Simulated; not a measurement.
# Infrared lines of NaCl

NaCl, cubic, space group Pm3̄m (No. 221), a = 3.447 Å. Zone-centre modes computed with PBEsol by linear response (a plane-wave cutoff of 420 eV and 8 × 8 × 8 k-points), at the computed lattice constants. Each line is drawn with a width of 4 cm⁻¹, chosen for the plot; the lines are those of transverse modes, and the longitudinal ones of polar modes lie higher.

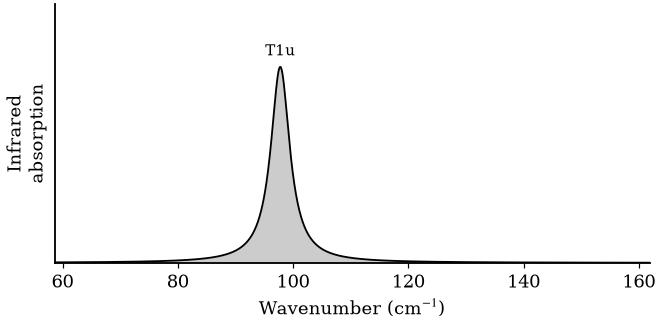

With two atoms in the primitive cell there are 3 optical modes. The two transverse ones lie at 97.8 cm⁻¹; the longitudinal one is lifted by its electric field. The vibrations raise the dielectric constant from 2.79 (electrons alone) to 15.29. By the Lyddane–Sachs–Teller relation the longitudinal partner of the single infrared mode then lies at 229 cm⁻¹. Away from the zone centre this structure has imaginary frequencies with PBEsol, so it isn't stable at this level.

NaCl normally takes another structure (Fm3̄m).

Measured cost: 5.6 s on 4 threads of Arm Neoverse V2, shared host (DFPT phonons, PBEsol, NaCl, 2 atoms, k-mesh 8×8×8, cutoff 420 eV).
